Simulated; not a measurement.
## Molecular dynamics, with input and output: CF$_{3}$O$_{3}$S (charge −1) (part 1 of 2)

CF$_{3}$O$_{3}$S, charge −1, computed with RKS BLYP/def2-SVP.

The geometry comes from this level: PBE0-D4/def2-TZVPD.

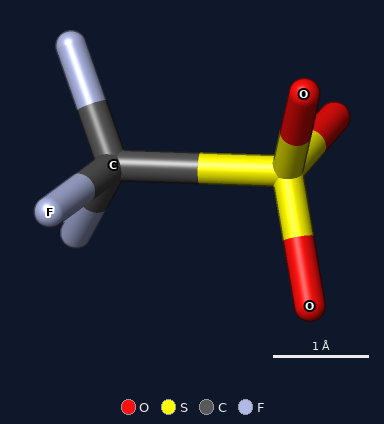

Figure 1. The input geometry (stick view, seen at a tilt). Bond lengths as drawn: C–F 1.34 Å, C–S 1.85 Å and O–S 1.45 Å.

## Input
```yaml
crystal:
  periodic: [false, false, false]
  atoms:
    - {symbol: O, position_ang: [-0.981901, -1.523447, 0.650512]}
    - {symbol: S, position_ang: [0.129037, -0.984316, -0.103148]}
    - {symbol: O, position_ang: [1.436599, -1.188625, 0.481138]}
    - {symbol: O, position_ang: [0.052724, -1.158522, -1.537261]}
    - {symbol: C, position_ang: [-0.110575, 0.843458, 0.088387]}
    - {symbol: F, position_ang: [-0.070923, 1.221460, 1.374798]}
    - {symbol: F, position_ang: [0.837394, 1.542578, -0.553404]}
    - {symbol: F, position_ang: [-1.292346, 1.247424, -0.401032]}
basis:
  gaussian: {orbitals: def2-SVP}
total_charge: -1
hamiltonian: {xc: {name: BLYP}}
md: {timestep: 1 fs, n_steps: 20, ensemble: nvt_nose_hoover, temperature: 1500, initial_velocities: maxwell_boltzmann, seed: 338}
```

Hardware: 4 threads of Arm Neoverse V2, 23 GiB of memory available, shared host.

Launched with:
```bash
dft run in.yaml --threads 4 --pin off --events-out ev --progress --plain --max-ram 11315MiB
```

## Log
```
Functional definition: BLYP
  name "BLYP"
  cite "Becke, Phys. Rev. A 38, 3098 (1988) doi:10.1103/PhysRevA.38.3098"
  cite "Lee, Yang & Parr, Phys. Rev. B 37, 785 (1988) doi:10.1103/PhysRevB.37.785"
  parameter beta = 0.0042
  parameter a = 0.04918
  parameter b = 0.132
  parameter c = 0.2533
  parameter d = 0.349
  exchange = b88_x(beta = beta)
  correlation = lyp_c(a = a, b = b, c = c, d = d)
1236 factors; their error is unknown
mean field evaluation 1: about -26132.5769 eV, gradient 9.0e1 eV
mean field evaluation 2: about -26053.8941 eV, gradient 2.2e2 eV
mean field evaluation 4: about -26146.4309 eV, gradient 1.0e1 eV
mean field evaluation 8: about -26146.6552 eV, gradient 2.2e-1 eV
mean field evaluation 16: about -26146.5791 eV, gradient 7.3e-4 eV
mean field -26146.57908516 eV, -960.8690585919 hartree, gradient 6.2e-5 eV, S^2 0.000000; 0 other end points of the search recorded, 0 dependent functions left out
the calculation of the forces begins
reference -26146.57926880 eV, -960.8690653404 hartree; 37, 37 occupied and 79, 79 virtual orbitals, 1236 factors
md step     0: t =     0.00 fs  T =  1500.0 K  F+E_penalty+E_count = -26146.57908516 eV  E_kin = 1.163340 eV  conserved = -26145.41574517 eV  (27 SCF iters)
these checks for a lower state are left out or cut short: starts, cluster_reference, orbital_swaps, neighbouring_geometries, increment
1236 factors; their error is unknown
mean field -26146.61075594 eV, -960.8702224713 hartree, gradient 6.3e-6 eV, S^2 0.000000; 0 other end points of the search recorded, 0 dependent functions left out
[... from here on the field's lines of each further geometry are left out, up to the last ...]
md step     1: t =     1.00 fs  T =  1540.3 K  F+E_penalty+E_count = -26146.61075594 eV  E_kin = 1.194631 eV  conserved = -26145.41612432 eV  (31 SCF iters)
md step     2: t =     2.00 fs  T =  1527.0 K  F+E_penalty+E_count = -26146.60006324 eV  E_kin = 1.184274 eV  conserved = -26145.41578252 eV  (31 SCF iters)
md step     3: t =     3.00 fs  T =  1466.8 K  F+E_penalty+E_count = -26146.55241551 eV  E_kin = 1.137573 eV  conserved = -26145.41482649 eV  (31 SCF iters)
md step     4: t =     4.00 fs  T =  1378.0 K  F+E_penalty+E_count = -26146.48232380 eV  E_kin = 1.068707 eV  conserved = -26145.41359733 eV  (31 SCF iters)
md step     5: t =     5.00 fs  T =  1283.7 K  F+E_penalty+E_count = -26146.40818492 eV  E_kin = 0.995612 eV  conserved = -26145.41256658 eV  (32 SCF iters)
md step     6: t =     6.00 fs  T =  1203.3 K  F+E_penalty+E_count = -26146.34527754 eV  E_kin = 0.933215 eV  conserved = -26145.41209650 eV  (32 SCF iters)
md step     7: t =     7.00 fs  T =  1145.3 K  F+E_penalty+E_count = -26146.30040455 eV  E_kin = 0.888281 eV  conserved = -26145.41223127 eV  (33 SCF iters)
md step     8: t =     8.00 fs  T =  1107.2 K  F+E_penalty+E_count = -26146.27115867 eV  E_kin = 0.858674 eV  conserved = -26145.41270379 eV  (33 SCF iters)
md step     9: t =     9.00 fs  T =  1079.2 K  F+E_penalty+E_count = -26146.24974431 eV  E_kin = 0.836964 eV  conserved = -26145.41315302 eV  (33 SCF iters)
md step    10: t =    10.00 fs  T =  1051.5 K  F+E_penalty+E_count = -26146.22830974 eV  E_kin = 0.815528 eV  conserved = -26145.41334941 eV  (33 SCF iters)
md step    11: t =    11.00 fs  T =  1018.7 K  F+E_penalty+E_count = -26146.20253777 eV  E_kin = 0.790078 eV  conserved = -26145.41326530 eV  (33 SCF iters)
md step    12: t =    12.00 fs  T =   980.5 K  F+E_penalty+E_count = -26146.17233102 eV  E_kin = 0.760411 eV  conserved = -26145.41300575 eV  (33 SCF iters)
md step    13: t =    13.00 fs  T =   940.1 K  F+E_penalty+E_count = -26146.14042541 eV  E_kin = 0.729119 eV  conserved = -26145.41271301 eV  (32 SCF iters)
md step    14: t =    14.00 fs  T =   902.1 K  F+E_penalty+E_count = -26146.11034928 eV  E_kin = 0.699623 eV  conserved = -26145.41249514 eV  (32 SCF iters)
md step    15: t =    15.00 fs  T =   869.8 K  F+E_penalty+E_count = -26146.08478216 eV  E_kin = 0.674549 eV  conserved = -26145.41240468 eV  (32 SCF iters)
md step    16: t =    16.00 fs  T =   844.4 K  F+E_penalty+E_count = -26146.06471981 eV  E_kin = 0.654898 eV  conserved = -26145.41243970 eV  (34 SCF iters)
md step    17: t =    17.00 fs  T =   825.2 K  F+E_penalty+E_count = -26146.04945897 eV  E_kin = 0.640012 eV  conserved = -26145.41255688 eV  (32 SCF iters)
md step    18: t =    18.00 fs  T =   810.0 K  F+E_penalty+E_count = -26146.03723324 eV  E_kin = 0.628197 eV  conserved = -26145.41268597 eV  (32 SCF iters)
md step    19: t =    19.00 fs  T =   796.5 K  F+E_penalty+E_count = -26146.02626702 eV  E_kin = 0.617758 eV  conserved = -26145.41274735 eV  (32 SCF iters)
the calculation of the forces begins
reference -26146.01612625 eV, -960.8483702335 hartree; 37, 37 occupied and 79, 79 virtual orbitals, 1236 factors
1236 factors; their error is unknown
mean field evaluation 192: about -26146.0951 eV, gradient 4.8e-1 eV
mean field -26146.01593629 eV, -960.8483632525 hartree, gradient 1.3e-5 eV, S^2 0.000000; 1 other end points of the search recorded, 0 dependent functions left out
the calculation of the forces begins
reference -26146.01612625 eV, -960.8483702335 hartree; 37, 37 occupied and 79, 79 virtual orbitals, 1236 factors
md step    20: t =    20.00 fs  T =   784.1 K  F+E_penalty+E_count = -26146.01593629 eV  E_kin = 0.608130 eV  conserved = -26145.41268271 eV  (34 SCF iters)
```

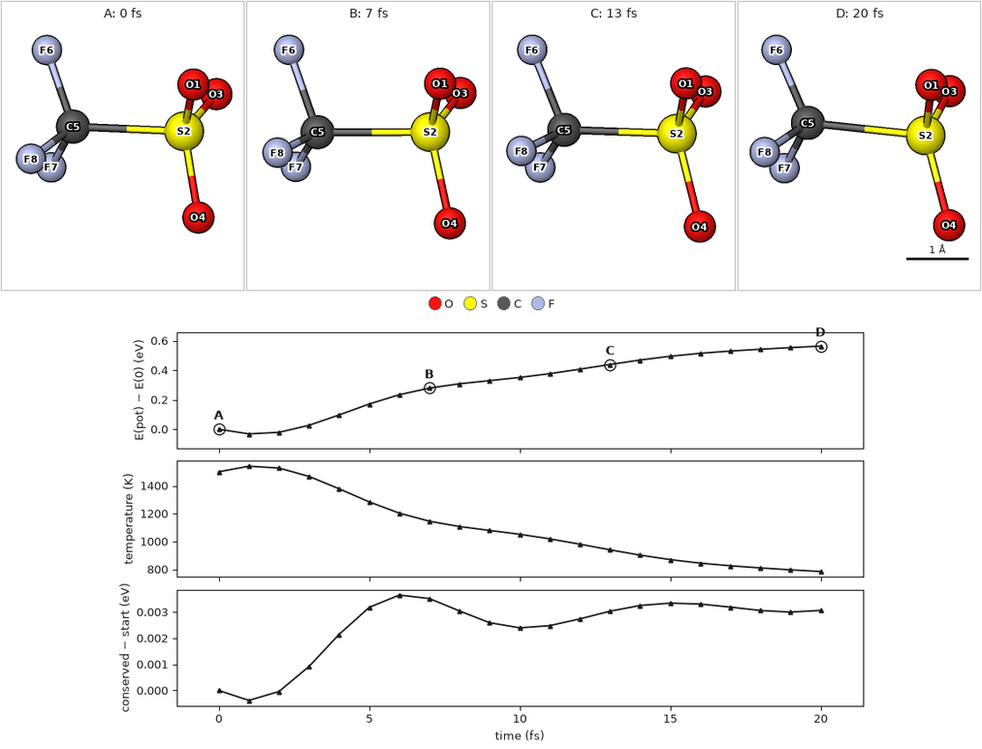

Figure 2. Frames of the molecular dynamics (ball-and-stick, seen at a tilt) above the curves, on which the letters mark them. The trajectory kept here has 21 frames over 20 fs. The temperature starts at 1500 K, ranges from 784 to 1540 K and averages 893 K over the second half. The potential energy ends 0.563 eV above its first value. The conserved quantity stays within 0.004 eV. After an unweighted best fit of the last frame on the first, the root-mean-square displacement is 0.16 Å, and O4 has moved furthest (0.28 Å).

```
Total energy: -26146.01612625 eV, -960.8483702335 hartree
Atom 0 at    -1.088639    -1.572390     0.640822 Å, force     1.368263     0.460083    -0.785582 eV/Å
Atom 1 at     0.111138    -1.059359    -0.173014 Å, force     1.645841    -0.129887     1.505565 eV/Å
Atom 2 at     1.540690    -1.094643     0.541335 Å, force    -2.558513    -0.698794    -1.590557 eV/Å
Atom 3 at     0.025444    -1.388265    -1.676788 Å, force     0.369800     0.776338     1.828560 eV/Å
Atom 4 at    -0.017961     0.904843     0.162193 Å, force    -2.404218     0.343033    -2.786849 eV/Å
Atom 5 at    -0.114626     1.332769     1.396563 Å, force     1.368531     0.026389     1.359781 eV/Å
Atom 6 at     0.974063     1.651965    -0.547867 Å, force    -1.711055    -0.780183     1.118393 eV/Å
Atom 7 at    -1.388456     1.270100    -0.282130 Å, force     1.921352     0.003021    -0.649311 eV/Å
Dipole moment:    -0.041044     0.719840     0.129176 e Å
```

## Trajectory as extended XYZ (Å, eV, eV/Å), 21 frames, from step=0 to step=20
```
8
Properties=species:S:1:pos:R:3:forces:R:3 step=0 time_fs=0.0 energy=-26146.57909 temperature=1500.0
O    -0.9819   -1.5234    0.6505   -2.5778  -1.2343   1.7491
S     0.1290   -0.9843   -0.1031   -0.1235   0.9427   0.0989
O     1.4366   -1.1886    0.4811    3.0297  -0.4580   1.3561
O     0.0527   -1.1585   -1.5373   -0.1792  -0.3884  -3.3234
C    -0.1106    0.8435    0.0884    0.0577  -0.4396  -0.0461
F    -0.0709    1.2215    1.3748    0.0290   0.4170   1.2166
F     0.8374    1.5426   -0.5534    0.8837   0.7191  -0.5971
F    -1.2923    1.2474   -0.4010   -1.1196   0.4415  -0.4541
8
Properties=species:S:1:pos:R:3:forces:R:3 step=1 time_fs=1.0 energy=-26146.61076 temperature=1540.3
O    -0.9901   -1.5282    0.6509   -2.0300  -0.9366   1.4164
S     0.1316   -0.9845   -0.1036   -0.8390   0.6443  -0.4542
O     1.4367   -1.1824    0.4824    3.1338  -0.4692   1.3946
O     0.0500   -1.1727   -1.5493   -0.0947  -0.2680  -2.4950
C    -0.1156    0.8499    0.0699    0.7107  -0.7428   1.0290
F    -0.0774    1.2287    1.3754    0.1269   0.2476   0.8733
F     0.8447    1.5464   -0.5500    0.8223   0.7786  -0.7505
F    -1.2853    1.2433   -0.3839   -1.8301   0.7461  -1.0135
8
Properties=species:S:1:pos:R:3:forces:R:3 step=2 time_fs=2.0 energy=-26146.60006 temperature=1527.0
O    -0.9995   -1.5335    0.6522   -1.4407  -0.6184   1.0573
S     0.1340   -0.9845   -0.1043   -1.4469   0.2755  -0.9383
O     1.4386   -1.1765    0.4846    3.0875  -0.4559   1.3669
O     0.0472   -1.1871   -1.5628   -0.0079  -0.1296  -1.6431
C    -0.1201    0.8557    0.0523    1.4560  -1.0386   2.0209
F    -0.0837    1.2361    1.3765    0.2387   0.0934   0.5867
F     0.8524    1.5506   -0.5469    0.7257   0.8096  -0.8735
F    -1.2791    1.2396   -0.3673   -2.6123   1.0639  -1.5769
8
Properties=species:S:1:pos:R:3:forces:R:3 step=3 time_fs=3.0 energy=-26146.55242 temperature=1466.8
O    -1.0098   -1.5392    0.6542   -0.8488  -0.2987   0.6961
S     0.1359   -0.9844   -0.1052   -1.8936  -0.1390  -1.3173
O     1.4424   -1.1708    0.4875    2.8836  -0.4203   1.2688
O     0.0445   -1.2015   -1.5773    0.0761   0.0200  -0.8200
C    -0.1234    0.8607    0.0362    2.2046  -1.2884   2.8751
F    -0.0900    1.2436    1.3779    0.3638  -0.0452   0.3598
F     0.8605    1.5552   -0.5443    0.5958   0.8083  -0.9612
F    -1.2743    1.2364   -0.3516   -3.3815   1.3633  -2.1012
8
Properties=species:S:1:pos:R:3:forces:R:3 step=4 time_fs=4.0 energy=-26146.48232 temperature=1378.0
O    -1.0206   -1.5451    0.6565   -0.2838   0.0075   0.3505
S     0.1372   -0.9843   -0.1065   -2.1527  -0.5764  -1.5740
O     1.4480   -1.1654    0.4912    2.5322  -0.3669   1.1034
O     0.0418   -1.2160   -1.5923    0.1533   0.1742  -0.0607
C    -0.1249    0.8647    0.0225    2.8321  -1.4461   3.5483
F    -0.0960    1.2510    1.3794    0.5006  -0.1698   0.1859
F     0.8689    1.5602   -0.5422    0.4388   0.7734  -1.0113
F    -1.2712    1.2339   -0.3368   -4.0204   1.6040  -2.5421
8
Properties=species:S:1:pos:R:3:forces:R:3 step=5 time_fs=5.0 energy=-26146.40819 temperature=1283.7
O    -1.0315   -1.5509    0.6590    0.2341   0.2898   0.0321
S     0.1379   -0.9844   -0.1083   -2.2257  -1.0153  -1.7082
O     1.4551   -1.1602    0.4956    2.0592  -0.3022   0.8810
O     0.0391   -1.2303   -1.6073    0.2209   0.3274   0.6154
C    -0.1241    0.8675    0.0116    3.2095  -1.4696   4.0151
F    -0.1019    1.2583    1.3811    0.6466  -0.2834   0.0533
F     0.8775    1.5656   -0.5406    0.2631   0.7059  -1.0237
F    -1.2701    1.2322   -0.3234   -4.4078   1.7472  -2.8651
```

Timing: the run behind this (8 atoms in its input) took 28 s of wall time on 4 threads of Arm Neoverse V2. The machine was shared with other jobs. The program was a development build.
